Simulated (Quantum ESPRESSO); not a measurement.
## Magnetic state of CrSBr from several starts

Wanted: the moments of CrSBr and the energy of each order that was tried.

Calculated with Quantum ESPRESSO 7.5; PBEsol; plane waves with GBRV 1.5 PBEsol potentials, no spin-orbit coupling.

**Measured values to reproduce.**

“Spin waves and magnetic exchange Hamiltonian in CrSBr” (2022, arxiv:2204.12461) reports for CrSBr, layered orthorhombic van der Waals, by single crystal neutron diffraction refinement (vapour-grown plate-shaped single crystal, 5 K): moment (static ordered moment per Cr) 3.56 ± 0.02 μB [refined moment exceeds the spin-only 3 muB; authors attribute the excess to a small …].

## Step 1: Starting point

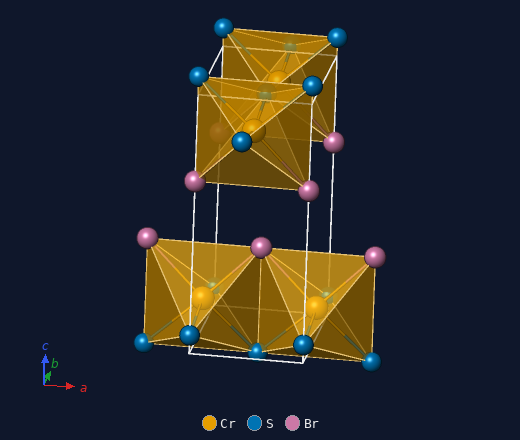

The cell as given, slightly off an axis (chromium orange, sulfur blue, bromine pink). Some periodic images of atoms are drawn too.

The cell comes from Materials Project 2023-11-01, a database of computed structures, and need not be the stable phase.

## Step 2: Start 1: ferro ++

The signs are those of the starting moments on the seeded atoms, the atoms that are given a moment.

pw.in

```
&CONTROL
  calculation = 'scf'
  prefix = 'pwscf'
  outdir = './tmp'
  pseudo_dir = './pseudo'
  disk_io = 'nowf'
/
&SYSTEM
  ibrav = 0
  celldm(1) = 8
  nat = 6
  ntyp = 3
  ecutwfc = 40
  ecutrho = 280
  nbnd = 40
  occupations = 'smearing'
  smearing = 'fd'
  degauss = 0.00367493
  nspin = 2
  starting_magnetization(1) = 0.2143
  starting_magnetization(2) = 0
  starting_magnetization(3) = 0
/
&ELECTRONS
  conv_thr = 1.2d-08
  electron_maxstep = 150
  mixing_beta = 0.3
/
ATOMIC_SPECIES
Cr     51.9961 cr_pbesol_v1.5.uspp.F.UPF
S      32.0600 s_pbesol_v1.4.uspp.F.UPF
Br     79.9040 br_pbesol_v1.4.uspp.F.UPF
CELL_PARAMETERS alat
   0.8363115576062    0.0000000000000    0.0000000000000
   0.0000000000000    1.1233174237334    0.0000000000000
   0.0000000000000    0.0000000000000    1.9828051400013
ATOMIC_POSITIONS crystal
Cr      0.5000000000    0.0000000000    0.8787434000
Cr      0.0000000000    0.5000000000    0.1212566000
S       0.5000000000    0.5000000000    0.9295014300
S       0.0000000000    0.0000000000    0.0704985700
Br      0.0000000000    0.0000000000    0.6659578600
Br      0.5000000000    0.5000000000    0.3340421400
K_POINTS automatic
6 6 6 0 0 0
```

Started as:

```
> OMP_NUM_THREADS=1 mpirun -n 4 pw.x -nk 4 -in pw.in > pw.out
```

What it wrote:

```text
Program PWSCF v.7.5 starts

     Message from routine setup:
     using ibrav=0 with symmetry is DISCOURAGED, use correct ibrav instead

     K-points division:     npool     =       4
     Subspace diagonalization in iterative solution of the eigenvalue problem:

     G-vector sticks info
     --------------------
     sticks:   dense  smooth     PW     G-vecs:    dense   smooth      PW
     Sum        1329     771    233                75421    32697    5423

     Using Slab Decomposition

     bravais-lattice index     =            0
     lattice parameter (alat)  =       8.0000  a.u.
     unit-cell volume          =     953.7193 (a.u.)^3
     number of atoms/cell      =            6
     number of atomic types    =            3
     number of electrons       =        54.00
     number of Kohn-Sham states=           40
     kinetic-energy cutoff     =      40.0000  Ry
     charge density cutoff     =     280.0000  Ry
     scf convergence threshold =      1.2E-08
     mixing beta               =       0.3000
     number of iterations used =            8  plain     mixing
     Exchange-correlation= SLA  PW   PSX  PSC
                           (   1   4  10   8   0   0   0)

     celldm(1)=   8.000000  celldm(2)=   0.000000  celldm(3)=   0.000000
     celldm(4)=   0.000000  celldm(5)=   0.000000  celldm(6)=   0.000000

     crystal axes: (cart. coord. in units of alat)
               a(1) = (   0.836312   0.000000   0.000000 )
               a(2) = (   0.000000   1.123317   0.000000 )
               a(3) = (   0.000000   0.000000   1.982805 )

     reciprocal axes: (cart. coord. in units 2 pi/alat)
               b(1) = (  1.195727  0.000000  0.000000 )
               b(2) = (  0.000000  0.890220  0.000000 )
               b(3) = (  0.000000  0.000000  0.504336 )

     PseudoPot. # 1 for Cr read from file:
     cr_pbesol_v1.5.uspp.F.UPF
     Pseudo is Ultrasoft + core correction, Zval = 14.0
     Generated by new atomic code, or converted to UPF format
     Using radial grid of  857 points,  6 beta functions with:
                l(1) =   0
                l(2) =   0
                l(3) =   1
                l(4) =   1
                l(5) =   2
                l(6) =   2
     Q(r) pseudized with  8 coefficients,  rinner =    0.950   0.950   0.950
                                                       0.950   0.950

     PseudoPot. # 2 for S  read from file:
     s_pbesol_v1.4.uspp.F.UPF
     Pseudo is Ultrasoft + core correction, Zval =  6.0
     Generated by new atomic code, or converted to UPF format
     Using radial grid of  907 points,  6 beta functions with:
                l(1) =   0
                l(2) =   0
                l(3) =   1
                l(4) =   1
                l(5) =   2
                l(6) =   2
     Q(r) pseudized with  8 coefficients,  rinner =    1.300   1.300   1.300
                                                       1.300   1.300

     PseudoPot. # 3 for Br read from file:
     br_pbesol_v1.4.uspp.F.UPF
     Pseudo is Ultrasoft + core correction, Zval =  7.0
     Generated by new atomic code, or converted to UPF format
     Using radial grid of  879 points,  6 beta functions with:
                l(1) =   0
                l(2) =   0
                l(3) =   1
                l(4) =   1
                l(5) =   2
                l(6) =   2
     Q(r) pseudized with  8 coefficients,  rinner =    1.200   1.200   1.200
                                                       1.200   1.200

     atomic species   valence    mass     pseudopotential
     Cr               14.00    51.99610     Cr( 1.00)
     S                 6.00    32.06000     S ( 1.00)
     Br                7.00    79.90400     Br( 1.00)

     Starting magnetic structure
     atomic species   magnetization
     Cr              0.214
     S               0.000
     Br              0.000

      8 Sym. Ops., with inversion, found ( 4 have fractional translation)

   Cartesian axes

     site n.     atom                  positions (alat units)
         1        Cr     tau(   1) = (   0.4181558   0.0000000   1.7423769  )
         2        Cr     tau(   2) = (   0.0000000   0.5616587   0.2404282  )
         3        S      tau(   3) = (   0.4181558   0.5616587   1.8430202  )
         4        S      tau(   4) = (   0.0000000   0.0000000   0.1397849  )
         5        Br     tau(   5) = (   0.0000000   0.0000000   1.3204647  )
         6        Br     tau(   6) = (   0.4181558   0.5616587   0.6623405  )

     number of k points=    64  Fermi-Dirac smearing, width (Ry)=  0.0037
                       cart. coord. in units 2pi/alat
        k(    1) = (   0.0000000   0.0000000   0.0000000), wk =   0.0046296
        k(    2) = (   0.0000000   0.0000000   0.0840560), wk =   0.0092593
        k(    3) = (   0.0000000   0.0000000   0.1681120), wk =   0.0092593
        k(    4) = (   0.0000000   0.0000000  -0.2521680), wk =   0.0046296
        k(    5) = (   0.0000000   0.1483701   0.0000000), wk =   0.0092593
        [... 59 further k-points ...]

     Dense  grid:    75421 G-vectors     FFT dimensions: (  36,  48,  90)

     Smooth grid:    32697 G-vectors     FFT dimensions: (  30,  40,  64)

     Check: negative core charge=   -0.000003
     Generating pointlists ...
     new r_m :   0.2331 (alat units)  1.8651 (a.u.) for type    1
     new r_m :   0.2331 (alat units)  1.8651 (a.u.) for type    2
     new r_m :   0.2450 (alat units)  1.9603 (a.u.) for type    3

     Initial potential from superposition of free atoms

     starting charge      51.9999, renormalised to      54.0000

     negative rho (up, down):  2.198E-03 1.417E-03
     Starting wfcs are   36 randomized atomic wfcs +    4 random wfcs

     Self-consistent Calculation

     iteration #  1     ecut=    40.00 Ry     beta= 0.30
     Davidson diagonalization with overlap
     ethr =  1.00E-02,  avg # of iterations =  5.4

     negative rho (up, down):  1.475E-03 2.326E-03

     total energy              =    -479.89860739 Ry
     estimated scf accuracy    <       1.15738383 Ry

     total magnetization       =     5.96 Bohr mag/cell
     absolute magnetization    =     6.19 Bohr mag/cell

     iteration #  2     ecut=    40.00 Ry     beta= 0.30
     Davidson diagonalization with overlap
     ethr =  2.14E-03,  avg # of iterations =  2.0

     negative rho (up, down):  7.718E-04 2.785E-03

     total energy              =    -480.10577978 Ry
     estimated scf accuracy    <       0.14977349 Ry

     total magnetization       =     6.00 Bohr mag/cell
     absolute magnetization    =     6.59 Bohr mag/cell

     iteration #  3     ecut=    40.00 Ry     beta= 0.30
     Davidson diagonalization with overlap
     ethr =  2.77E-04,  avg # of iterations =  9.1

     negative rho (up, down):  2.529E-04 3.419E-03

     total energy              =    -480.13152194 Ry
     estimated scf accuracy    <       0.05235856 Ry

     total magnetization       =     6.00 Bohr mag/cell
     absolute magnetization    =     6.54 Bohr mag/cell

     [... further iterations left out ...]

     iteration # 10     ecut=    40.00 Ry     beta= 0.30
     Davidson diagonalization with overlap
     ethr =  2.74E-09,  avg # of iterations =  4.0

     negative rho (up, down):  0.000E+00 5.566E-03

     total energy              =    -480.14891839 Ry
     estimated scf accuracy    <       0.00000022 Ry

     total magnetization       =     6.00 Bohr mag/cell
     absolute magnetization    =     6.72 Bohr mag/cell

     iteration # 11     ecut=    40.00 Ry     beta= 0.30
     Davidson diagonalization with overlap
     ethr =  4.02E-10,  avg # of iterations =  4.7

     negative rho (up, down):  0.000E+00 5.564E-03

     total energy              =    -480.14891887 Ry
     estimated scf accuracy    <       0.00000006 Ry

     total magnetization       =     6.00 Bohr mag/cell
     absolute magnetization    =     6.72 Bohr mag/cell

     iteration # 12     ecut=    40.00 Ry     beta= 0.30
     Davidson diagonalization with overlap
     ethr =  1.03E-10,  avg # of iterations =  4.4

     negative rho (up, down):  0.000E+00 5.564E-03

     total energy              =    -480.14891906 Ry
     estimated scf accuracy    <       0.00000003 Ry

     total magnetization       =     6.00 Bohr mag/cell
     absolute magnetization    =     6.72 Bohr mag/cell

     iteration # 13     ecut=    40.00 Ry     beta= 0.30
     Davidson diagonalization with overlap
     ethr =  5.00E-11,  avg # of iterations =  3.9

     negative rho (up, down):  0.000E+00 5.563E-03

     Magnetic moment per site  (integrated on atomic sphere of radius R)
     atom   1 (R=0.233)  charge= 11.8489  magn=  2.7288
     atom   2 (R=0.233)  charge= 11.8489  magn=  2.7288
     atom   3 (R=0.233)  charge=  4.0830  magn= -0.1130
     atom   4 (R=0.233)  charge=  4.0830  magn= -0.1130
     atom   5 (R=0.245)  charge=  4.7468  magn=  0.0031
     atom   6 (R=0.245)  charge=  4.7468  magn=  0.0031

     End of self-consistent calculation

     Number of k-points >= 100: set verbosity='high' to print the bands.

     the Fermi energy is     5.6572 ev

!    total energy              =    -480.14891924 Ry
     estimated scf accuracy    <          5.1E-09 Ry
     smearing contrib. (-TS)   =      -0.00010910 Ry
     internal energy E=F+TS    =    -480.14881014 Ry

     The total energy is F=E-TS. E is the sum of the following terms:
     one-electron contribution =    -396.53750818 Ry
     hartree contribution      =     213.38535545 Ry
     xc contribution           =    -100.66336315 Ry
     ewald contribution        =    -196.33329426 Ry

     total magnetization       =     6.00 Bohr mag/cell
     absolute magnetization    =     6.72 Bohr mag/cell

     convergence has been achieved in  13 iterations

=------------------------------------------------------------------------------=
   JOB DONE.
=------------------------------------------------------------------------------=
```

Elapsed: 2.5 min, on 4 MPI ranks of Arm Neoverse V1, shared host; peak memory 0.94 GiB.

Spin moment in the atom's sphere by atom:

```csv
atom,spin moment in the atom's sphere (μB)
Cr1,2.73
Cr2,2.73
S3,-0.11
S4,-0.11
Br5,0.00
Br6,0.00
```

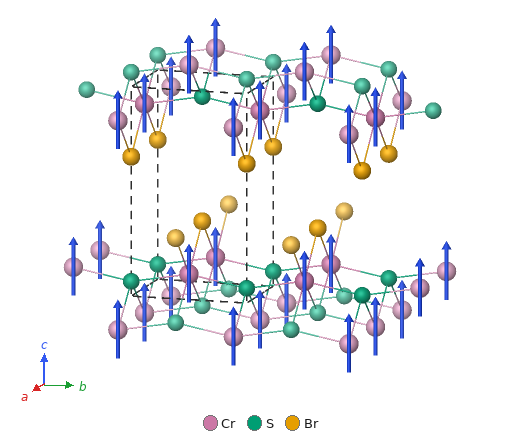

Spin moment in the atom's sphere as arrows, the longest 2.73 μB. Up and down stand for the sign. Arrows give size and sign along the axis of quantisation, drawn up and down the page. 1×2×1 cells are drawn. Some periodic images of atoms are drawn too.

Read from the output:

| Quantity | Value |
| --- | --- |
| smearing term TS | 0.001484 eV |
| magnetization | 6 μB |
| absolute magnetization | 6.722 μB |
| final state | ferromagnetic |

[end of part 1 of 2]

[Logs and program files are shortened in this print: banners, set-up blocks, solver, clock and traceback lines can be left out without a mark of their own.]

[Logs are printed without paths, hosts, clocks, repeated set-up lines and the standing remarks that a program may print on its own settings, such as how far it seeks lower states.]

[Hosts, paths, dates, database ids (printed as entryN), source tags and the programs' standing remarks are cut or masked in the printed files.]

[Where a cell is said to come from a database of computed structures, the database is the Materials Project.]
